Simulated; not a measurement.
# Bands by layer and vacuum level of bilayer CuTe, part 4 of 4

Aim: the bands that angle-resolved photoemission would see on bilayer CuTe, and the vacuum level.

DFT, PBEsol, plane-wave PAW, default files, scalar-relativistic (the session's first sound run).

So far, work function, upper face (eV): step 3 (relaxing the atoms, PBEsol) 4.59; step 4 (layer-resolved bands, DOS and potential, PBEsol) 4.59; step 5 (with spin–orbit coupling, PBEsol spin-orbit) 4.56.

### 7. Z+1 stand-in on atom 13

System of this step: Cu16Te15I. The cell holds 32 atoms: 15 Te, 16 Cu and 1 I. Its edges and angles: a = 6.310 Å, b = 8.184 Å, c = 25.833 Å, α = 90.0°, β = 90.0°, γ = 90.0°. It derives from CuTe. Regions: L1, 4 atoms (4 Te); L2, 4 atoms (4 Cu); L3, 4 atoms (4 Cu); mid, 8 atoms (1 I and 7 Te); rest, 12 atoms (8 Cu and 4 Te). Vacuum lies along c.

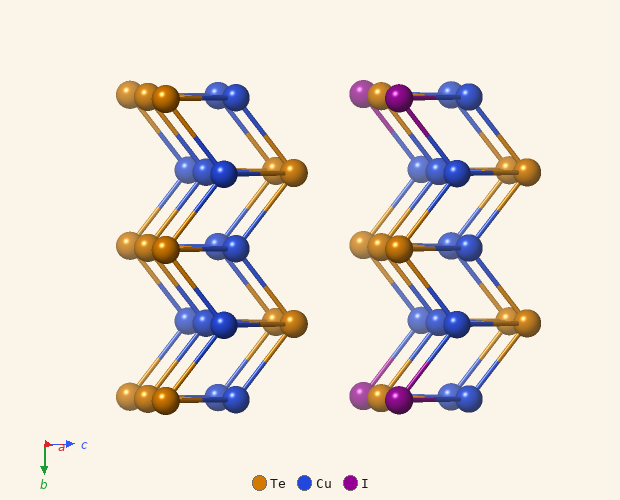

The cell of this step (tellurium orange, copper blue, iodine purple). Some periodic images of atoms are drawn too.

The same swap on atom 13.

input.yaml

```yaml
crystal:
  lattice:
    - [6.31, 0.0, 0.0]
    - [0.0, 8.184, 0.0]
    - [0.0, 0.0, 25.8332744]
  atoms:
    - { symbol: Te, position: [0.25, 0.25, 0.6965598822] }
    - { symbol: Te, position: [0.25, 0.75, 0.6965598822] }
    - { symbol: Te, position: [0.75, 0.25, 0.6965598822] }
    - { symbol: Te, position: [0.75, 0.75, 0.6965598822] }
    - { symbol: Cu, position: [0.25, 0.0, 0.634798747] }
    - { symbol: Cu, position: [0.25, 0.5, 0.634798747] }
    - { symbol: Cu, position: [0.75, 0.0, 0.634798747] }
    - { symbol: Cu, position: [0.75, 0.5, 0.634798747] }
    - { symbol: Cu, position: [0.0, 0.25, 0.6125611431] }
    - { symbol: Cu, position: [0.0, 0.75, 0.6125611431] }
    - { symbol: Cu, position: [0.5, 0.25, 0.6125611431] }
    - { symbol: Cu, position: [0.5, 0.75, 0.6125611431] }
    - { symbol: I, position: [0.0, 0.0, 0.5511778202] }
    - { symbol: Te, position: [0.0, 0.5, 0.5511778202] }
    - { symbol: Te, position: [0.5, 0.0, 0.5511778202] }
    - { symbol: Te, position: [0.5, 0.5, 0.5511778202] }
    - { symbol: Te, position: [0.25, 0.25, 0.4488221798] }
    - { symbol: Te, position: [0.25, 0.75, 0.4488221798] }
    - { symbol: Te, position: [0.75, 0.25, 0.4488221798] }
    - { symbol: Te, position: [0.75, 0.75, 0.4488221798] }
    - { symbol: Cu, position: [0.25, 0.0, 0.3874388569] }
    - { symbol: Cu, position: [0.25, 0.5, 0.3874388569] }
    - { symbol: Cu, position: [0.75, 0.0, 0.3874388569] }
    - { symbol: Cu, position: [0.75, 0.5, 0.3874388569] }
    - { symbol: Cu, position: [0.0, 0.25, 0.365201253] }
    - { symbol: Cu, position: [0.0, 0.75, 0.365201253] }
    - { symbol: Cu, position: [0.5, 0.25, 0.365201253] }
    - { symbol: Cu, position: [0.5, 0.75, 0.365201253] }
    - { symbol: Te, position: [0.0, 0.0, 0.3034401178] }
    - { symbol: Te, position: [0.0, 0.5, 0.3034401178] }
    - { symbol: Te, position: [0.5, 0.0, 0.3034401178] }
    - { symbol: Te, position: [0.5, 0.5, 0.3034401178] }
kpoints:
  mp_grid: { grid: [4, 4, 1] }
scf:
  occupations: { method: fermi_dirac, width: 0.02 }
  n_extra_bands: 10
hamiltonian:
  xc: pbesol
  pseudopotentials: { kind: paw }
output:
  forces: true
  write_potential: true
  volumetric_format: []
efield:
  axis: 3
  dipole_correction: true
```

Started as:

```bash
$ dft run input.yaml --threads 8 --pin off --max-ram 20480MiB --backend cpu --events-out ev --progress --plain --runs-dir out
```

Numbers of over 12 decimals in the logs are rounded to 6 here.

What it wrote:

```text
[...]
Crystal: 32 atoms, lattice volume = 1334.057 Å³
Basis set: ecut = 420 eV, 26149 PW (Γ), exchange–correlation on 90×120×360 points (8 copies of the dense FFT grid, shifted against one another)
Bands: 291, of which v1, the nominal top of the filled ones, is band 281 counted from 1 (280 counted from 0)
Symmetry: 4 space group operations
[...]
k-point 0: bands = [... 277 lower, 4.2241, 4.3380, 4.3464, 5.0536, 5.5427, 5.7141, 5.8466, 5.8805, ... 6 higher]
  k-point 1: bands = [... 277 lower, 3.7198, 3.8457, 3.8471, 5.1259, 5.7797, 5.8097, 6.0392, 6.0493, ... 6 higher]
  k-point 2: bands = [... 277 lower, 3.1062, 3.1619, 3.1732, 5.2104, 5.9114, 6.0012, 6.1227, 6.1439, ... 6 higher]
  k-point 8: bands = [... 277 lower, 2.8454, 2.8474, 2.8527, 3.2393, 3.2547, 3.2710, 3.3300, 3.5990, ... 6 higher]
[key lines of the parts left out:]
SCF converged after 13 iterations
Free energy (F): -216375.917867 eV
Fermi energy:    3.827370 eV
Dipole field:    D = 0.002090 V/Å  (p = 0.015410 e·Å, saw-weighted, corrected)
Work function:   Φ+ = 4.4827 eV   Φ− = 4.5367 eV
```

Wall time 3.5 min (8 threads of Arm Neoverse N1, shared host); peak memory 12 GiB; 25 min of CPU time.

Numbers from this step:

```yaml
free_energy: -216375.9179 eV
energy_at_zero_smearing: -216375.9076 eV
smearing_term_ts: 0.02058 eV
fermi_energy: 3.827 eV
```

### 8. Z+1 stand-in on atom 29

System of this step: Cu16Te15I. The cell holds 32 atoms: 15 Te, 16 Cu and 1 I. Its edges and angles: a = 6.310 Å, b = 8.184 Å, c = 25.833 Å, α = 90.0°, β = 90.0°, γ = 90.0°. It derives from CuTe. Regions: L1, 4 atoms (4 Te); L2, 4 atoms (4 Cu); L3, 4 atoms (4 Cu); mid, 8 atoms (8 Te); rest, 12 atoms (8 Cu, 1 I and 3 Te). Vacuum lies along c.

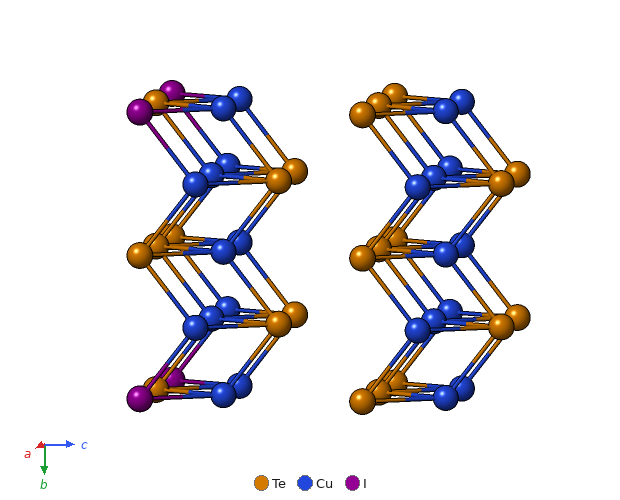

The cell of this step (tellurium orange, copper blue, iodine purple). Some periodic images of atoms are drawn too.

The same swap on atom 29.

input.yaml, as its differences from that of step 7:

```diff
@@ -18,3 +18,3 @@
     - { symbol: Cu, position: [0.5, 0.75, 0.6125611431] }
-    - { symbol: I, position: [0.0, 0.0, 0.5511778202] }
+    - { symbol: Te, position: [0.0, 0.0, 0.5511778202] }
     - { symbol: Te, position: [0.0, 0.5, 0.5511778202] }
@@ -34,3 +34,3 @@
     - { symbol: Cu, position: [0.5, 0.75, 0.365201253] }
-    - { symbol: Te, position: [0.0, 0.0, 0.3034401178] }
+    - { symbol: I, position: [0.0, 0.0, 0.3034401178] }
     - { symbol: Te, position: [0.0, 0.5, 0.3034401178] }
```

What it wrote:

```text
[...]
Crystal: 32 atoms, lattice volume = 1334.057 Å³
Basis set: ecut = 420 eV, 26149 PW (Γ), exchange–correlation on 90×120×360 points (8 copies of the dense FFT grid, shifted against one another)
Bands: 291, of which v1, the nominal top of the filled ones, is band 281 counted from 1 (280 counted from 0)
Symmetry: 4 space group operations
[...]
k-point 0: bands = [... 277 lower, 4.2432, 4.2464, 4.3603, 5.1570, 5.5823, 5.6082, 5.8695, 5.8836, ... 6 higher]
  k-point 1: bands = [... 277 lower, 3.7376, 3.7877, 3.8748, 5.2255, 5.7074, 5.8814, 6.0308, 6.0333, ... 6 higher]
  k-point 2: bands = [... 277 lower, 3.1674, 3.1697, 3.1933, 5.3021, 5.9219, 5.9957, 6.0081, 6.2595, ... 6 higher]
  k-point 8: bands = [... 277 lower, 2.8567, 2.8865, 2.8912, 3.2508, 3.2996, 3.3317, 3.3549, 3.6739, ... 6 higher]
[key lines of the parts left out:]
SCF converged after 10 iterations
Free energy (F): -216375.922018 eV
Fermi energy:    3.834751 eV
Dipole field:    D = -0.004777 V/Å  (p = -0.035218 e·Å, saw-weighted, corrected)
Work function:   Φ+ = 4.5437 eV   Φ− = 4.4203 eV
```

The job ended after 3.2 min (8 threads; peak memory 12 GiB; 24 min of CPU time).

This step gave:

```yaml
free_energy: -216375.9220 eV
energy_at_zero_smearing: -216375.9149 eV
smearing_term_ts: 0.01434 eV
fermi_energy: 3.835 eV
```

### 9. Shifts from the Z+1 runs

An atom with a screened core hole acts like the next element, so the difference of two such total energies is the shift between the two sites; positive is more bound. Shifts count from the last listed atom of each element.

| atom | region | replaced by | shell meant | free energy (eV) | shift (eV) |
| --- | --- | --- | --- | --- | --- |
| Te1 | layer 1 | I | 3d | -216375.922 | -0.00 |
| Te13 | middle | I | 3d | -216375.918 | +0.00 |
| Te29 | other layers | I | 3d | -216375.922 | +0.00 |

The stand-in's nearest image is 6.3 Å away. The method gives no absolute levels and the same shift for every shell of an atom. Sites with equal energies can be equivalent by symmetry.

### 10. Summary of results

```
work function                                                                 : 4.59 eV
Cu 3d centre of the filled part above −10 eV, from the plotted curve, layer 3 : -2.84 eV
```

**Reading.** The Fermi level of bilayer CuTe lies 4.59 eV below the vacuum. At 21.2 eV the valence spectrum has its highest listed peaks within 10.8 eV at 1.1 eV (Te 5p), 3.1 eV (Te 5p) and 5.3 eV (Te 5p). At 1486.7 eV the valence spectrum has its highest listed peak within 13 eV at 3.1 eV (Cu 3d). The shell named is the one with most of the intensity, cross sections included, not always the one with most states there. In the main run, from 1486.7 eV towards hard X-rays the Te 5s share grows by 28 points, as its cross section falls more slowly with photon energy than those of the shells it gains on. With spin-orbit coupling on, the work function moves from 4.59 to 4.56 eV. The in-plane lattice is the parent's, not this functional's own. Small or evenly spaced maxima in the DOS and spectra can be ripples of the k-mesh.

[Logs are printed without paths, hosts, clocks, repeated set-up lines and the standing remarks that a program may print on its own settings, such as how far it seeks lower states.]

[Hosts, paths, dates, database ids (printed as entryN), source tags and the programs' standing remarks are cut or masked in the printed files.]

[Maps of the electrostatic potential energy from the program leave out the sawtooth potential of an applied field or a dipole correction, so their vacuum need not be flat; work functions include it.]
